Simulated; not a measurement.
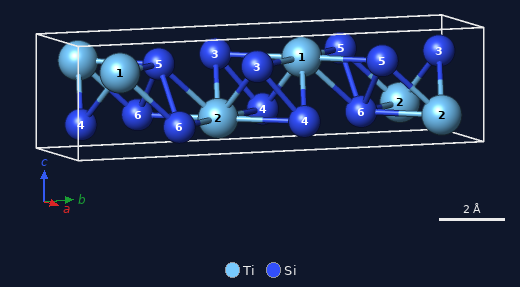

Figure 1. The structure as given in the input (ball-and-stick view of the cell 2 times as large as that of the calculation, set on its symmetry axes, seen slightly off an axis; atoms are numbered from 1 in the order of the input). An atom can appear more than once, as a periodic image. Near neighbours in the periodic cell (some may lie outside the picture): Ti has 10 Si at 2.58 to 2.81 Å; Si has 2 Si at 2.38 Å and 6 Ti at 2.58 to 2.81 Å; Si has 4 Si at 2.51 Å and 4 Ti at 2.66 to 2.67 Å.

Single-point calculation of TiSi2

TiSi2 (Cmcm, 6 atoms in the cell), computed with DFT r2SCAN, scalar-relativistic, plane waves, PAW, no spin polarisation.

The structure derives from a Materials Project entry. Figures and captions count atoms from 1; the log counts them from 0 in places.

**Input**
```yaml
crystal:
  lattice:
    - [1.765105025, -6.759281535, 0.0]
    - [1.765105025, 6.759281535, 0.0]
    - [0.0, 0.0, 3.56517397]
  atoms:
    - { symbol: Ti, position: [0.89688192, 0.10311808, 0.75] }
    - { symbol: Ti, position: [0.10311808, 0.89688192, 0.25] }
    - { symbol: Si, position: [0.55825145, 0.44174855, 0.75] }
    - { symbol: Si, position: [0.44174855, 0.55825145, 0.25] }
    - { symbol: Si, position: [0.24968518, 0.75031482, 0.75] }
    - { symbol: Si, position: [0.75031482, 0.24968518, 0.25] }
basis:
  ecutwfc: 500
kpoints:
  mp_grid: { grid: [6, 6, 6] }
hamiltonian:
  xc: r2scan
scf:
  occupations: { method: gaussian, width: 0.1 }
output:
  forces: true
  stress: true
  eigenvalues: true
```

Hardware: 2 threads of Intel Xeon (Sapphire Rapids), 192 GiB of memory available, shared host.

Launched with:
```bash
dft run input.yaml --threads 2 --pin off --max-ram 5120MiB --backend cpu --events-out ev --progress --plain --runs-dir out
```

**Output**
```
Engine: dft, x86_64-unknown-linux-gnu
Pseudopotentials: kind: paw
Pseudopotential: Ti, paw, valence charge 12, recommended cutoff 500 eV (meta_gga), Ti.paw
Pseudopotential: Si, paw, valence charge 4, recommended cutoff 500 eV (meta_gga), Si.paw
Functional definition: r2SCAN
  parameter k0 = 0.174
  parameter k1 = 0.065
  parameter a1 = 4.9479
  exchange = r2scan_x(k0 = k0, k1 = k1, a1 = a1)
  correlation = r2scan_c
Crystal: 6 atoms, lattice volume = 85.071 Å³
Basis set: ecut = 500 eV, 2175 PW (Γ), exchange–correlation on 216×216×108 points (64 copies of the dense FFT grid, shifted against one another)
Bands: 26, of which v1, the nominal top of the filled ones, is band 20 counted from 1 (19 counted from 0)
Symmetry: 8 space group operations
Space group: Cmcm (ITA 63), of the structure as read, at distance tolerance 4.4e-5 Å
k-points: 52 of 216
Non-local potential: Ti, projectors of the file, l = 0: 3, l = 1: 2, l = 2: 3, l = 3: 1
Non-local potential: Si, projectors of the file, l = 0: 2, l = 1: 2, l = 2: 2
PAW form: soft (Blöchl's): semilocal exchange-correlation on the pseudo side does not see the compensation charge
PAW frozen core: Ti, regenerated for the run's functional (the file was generated under x = pbe(κ = 0.804, μ = 0.2195149727645171), c = pbe(β = 0.06672455060314922))
PAW frozen core: Si, regenerated for the run's functional (the file was generated under x = pbe(κ = 0.804, μ = 0.2195149727645171), c = pbe(β = 0.06672455060314922))
PAW one-centre angular grid: Ti, 590 points (default); XC on 160 Gauss nodes
PAW one-centre angular grid: Si, 302 points (default); XC on 160 Gauss nodes
Initial density: superposition of atomic densities (neutral atoms: chi_scale 0, normalization atom), corrected by the library's trained network
Initial wavefunctions: pseudopotential atomic-orbital guess
Functional: x = r2scan, c = r2scan; τ floored in thin density (d = 2e-4 eV/Å³)
SCF iter   1: F=—  HF=-7568.181527 eV  |F-HF|=—  |Δ(HF+E_count)|=         —  Δρ=8.74e-3  dr2=4.41e-2  dr2_τ=5.63e-2  ethr=1.77e-3  ⟨swp⟩=6.1  Hψ=6798  notcnv=0
preconditioner: auto → Kerker (q_TF=auto, 2.406 Å⁻¹)  [metal: Δε(μ)=0.060 eV  Ē_g=6.955 eV  σ=0.100 eV  W_gap=0.33  n_scr=18 (ndim 8)  ℏωp=19.7 eV  f_vac=0.000  D(μ)=1.81/eV (n_scr^D=10)]
SCF iter   2: F=—  HF=-7568.319099 eV  |F-HF|=—  |Δ(HF+E_count)|=   1.38e-1  Δρ=4.37e-3  dr2=1.35e-2  dr2_τ=7.66e-4  ethr=1.10e-4  ⟨swp⟩=2.0  Hψ=3029  notcnv=0  defer=74
SCF iter   3: F=—  HF=-7568.320358 eV  |F-HF|=—  |Δ(HF+E_count)|=   1.26e-3  Δρ=2.50e-3  dr2=4.22e-3  dr2_τ=7.05e-5  ethr=3.38e-5  ⟨swp⟩=1.1  Hψ=1284  notcnv=0  defer=74
SCF iter   4: F=—  HF=-7568.320852 eV  |F-HF|=—  |Δ(HF+E_count)|=   4.95e-4  Δρ=2.48e-4  dr2=4.27e-5  dr2_τ=1.47e-6  ethr=1.05e-5  ⟨swp⟩=2.2  Hψ=1917  notcnv=0  defer=74
SCF iter   5: F=—  HF=-7568.320833 eV  |F-HF|=—  |Δ(HF+E_count)|=   1.97e-5  Δρ=4.91e-5  dr2=2.19e-6  dr2_τ=7.12e-8  ethr=1.07e-7  ⟨swp⟩=2.3  Hψ=2109  notcnv=0  defer=74
SCF iter   6: F=—  HF=-7568.320833 eV  |F-HF|=—  |Δ(HF+E_count)|=   7.54e-7  Δρ=1.16e-5  dr2=1.33e-7  dr2_τ=3.68e-9  ethr=5.47e-9  ⟨swp⟩=2.0  Hψ=1882  notcnv=0  defer=74
SCF iter   7: F=-7568.320834 eV  HF=-7568.320834 eV  |F-HF|=1.41e-9  |Δ(HF+E_count)|=   6.35e-8  Δρ=2.97e-6  dr2=6.66e-9  dr2_τ=4.19e-10  ethr=2.50e-10  ⟨swp⟩=8.8  Hψ=5802  notcnv=0
SCF 1 converged in 7 iterations: F = -7568.320834 eV  dr2 = 6.66e-9
  greatest PAW one-centre occupation: 1.001 electrons in one spin orbital (limit 2), on the Ti atom at site 1 (counted from 0), in its partial waves of l = 1
```

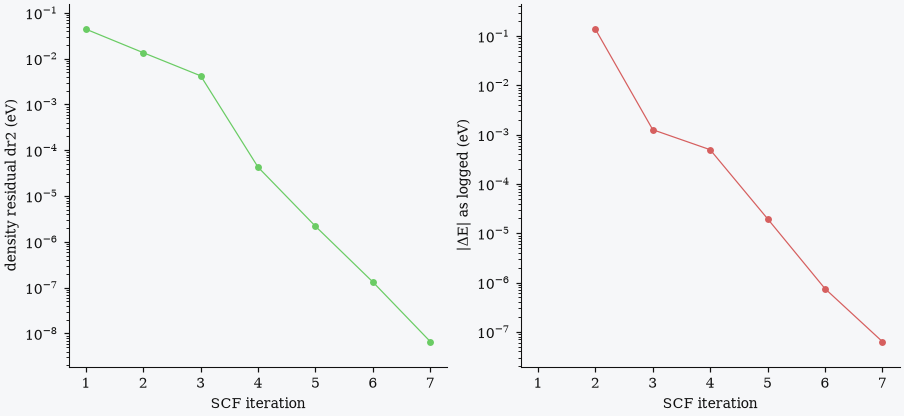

Figure 2. Convergence of the self-consistent field: density residual dr2 and size of the energy change against the SCF iteration. The residual falls at every step.

```
SCF converged after 7 iterations
Free energy (F): -7568.320834 eV
Harris-Foulkes:  -7568.320834 eV  (|F-HF|=1.41e-9)
Internal energy: -7568.312188 eV  (E = F + TS)
E sigma→0 (E₀):  -7568.316511 eV
Entropy (-TS):   -0.008646 eV (-1.441 meV/atom)
Fermi energy:    13.022028 eV
--- Per-component energies (eV) ---
  E_band       = -255.059960
  E_kinetic    = 721.335015
  E_local      = -2061.165132  (includes V_loc(G=0)·N_el)
  E_nonlocal   = 113.431349
  E_hartree    = 896.446788
  E_xc         = -399.321619
  E_vxc        = -476.375369  (∫ρ·V_xc dr)
  E_paw        = -4192.408214  (= ΣΔE_a)
  E_vpaw       = -372.080049  (= ΣTr[D̂ρ^β])
  E_aug_tail   = 0.000216  (compensation charges beyond the density's cutoff)
  E_vtau       = 26.900262  (kinetic-family band-sum trace: ∫τ·v_τ [+ j·A + Jᵃ·Aᵃ] dr)
  E_ewald      = -2645.817945
  E_core_change = -0.812646  (= ΣΔE_core)
  E_smearing   = -0.008646  (= −TS)
  E_closure    = 0.000000  (closes the sum)
  Σ components = -7568.320834   (vs F -7568.320834, Δ=0.00e0)
--- Forces (eV/Å), atoms counted from 1 ---
  atom   1  Ti     0.00000000    -0.01626821     0.00000000
  atom   2  Ti     0.00000000     0.01626821     0.00000000
  atom   3  Si     0.00000000    -0.05606312     0.00000000
  atom   4  Si     0.00000000     0.05606312     0.00000000
  atom   5  Si     0.00000000     0.03439181     0.00000000
  atom   6  Si     0.00000000    -0.03439181     0.00000000
  max |Σ_I F_I| component: 1.39e-17 eV/Å
--- Stress (GPa, compression-positive) ---
       -0.008431       0.000000       0.000000
        0.000000      -0.051518       0.000000
        0.000000       0.000000      -0.290385
  P = ⅓ Tr σ = -0.1168 GPa (-1.168 kbar)
--- Band table (eV; the first three rows and the last of 52) ---
  k-point 0: bands = ["-46.2100", "-46.2002", "-21.5191", "-21.4667", "-21.4569", "-21.4527", "-21.4293", "-21.4266", "-0.8432", "1.5065", "3.9443", "9.5117", "9.6905", "9.8691", "10.1996", "10.3466", "10.7296", "10.7951", "10.8268", "13.4883", "13.8699", "13.9138", "13.9756", "14.4073", "14.5717", "15.2178"]
  k-point 1: bands = ["-46.2083", "-46.1998", "-21.5145", "-21.4771", "-21.4642", "-21.4520", "-21.4446", "-21.4256", "-0.4955", "1.8003", "4.2479", "7.1571", "8.3464", "10.0583", "10.1600", "10.7018", "10.8887", "10.9565", "11.8078", "12.9146", "13.3712", "13.5820", "14.6436", "14.8425", "15.2008", "15.2846"]
  k-point 2: bands = ["-46.2046", "-46.1997", "-21.5154", "-21.5113", "-21.4619", "-21.4585", "-21.4514", "-21.4332", "0.5245", "2.6740", "4.1321", "5.6070", "6.1925", "8.9031", "10.4329", "10.6040", "11.1626", "11.2237", "12.4477", "13.2583", "13.2819", "13.3896", "14.6230", "14.9701", "15.0894", "15.1113"]
  k-point 51: bands = ["-46.2011", "-46.2011", "-21.5288", "-21.5288", "-21.4534", "-21.4534", "-21.4468", "-21.4468", "2.5869", "2.5869", "3.1813", "3.1813", "9.1881", "9.1881", "9.4262", "9.4262", "10.8081", "10.8081", "12.0698", "12.0698", "13.5923", "13.5923", "14.9050", "14.9050", "15.6590", "15.6590"]
```

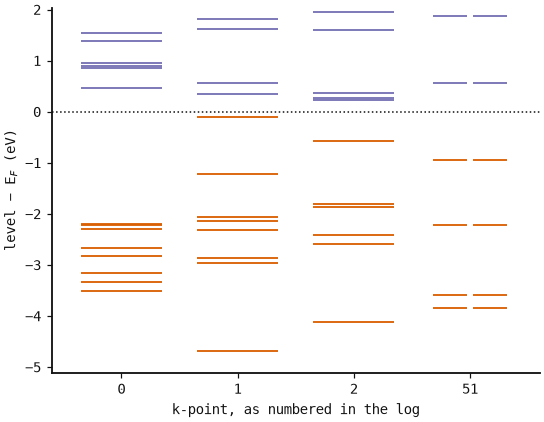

Figure 3. Kohn–Sham levels near the Fermi level (dotted) at the few k-points that the log prints; levels within 0.02 eV of each other stand side by side. The system is metallic on the full mesh.

**Summary**

| quantity | value |
| --- | --- |
| outcome | converged |
| space group (tolerance 0.01 Å) | Cmcm (63) |
| electrons treated | 40 |
| free energy | −7568.3208 eV |
| Fermi energy | 13.022 eV |
| gap on the k-point mesh | none (metallic) |
| pressure | −0.12 GPa |
| largest force (length of the vector) | 0.056 eV/Å |
| wall time | 8.4 s (CPU time 16 s) |
| peak memory | 0.81 GiB |
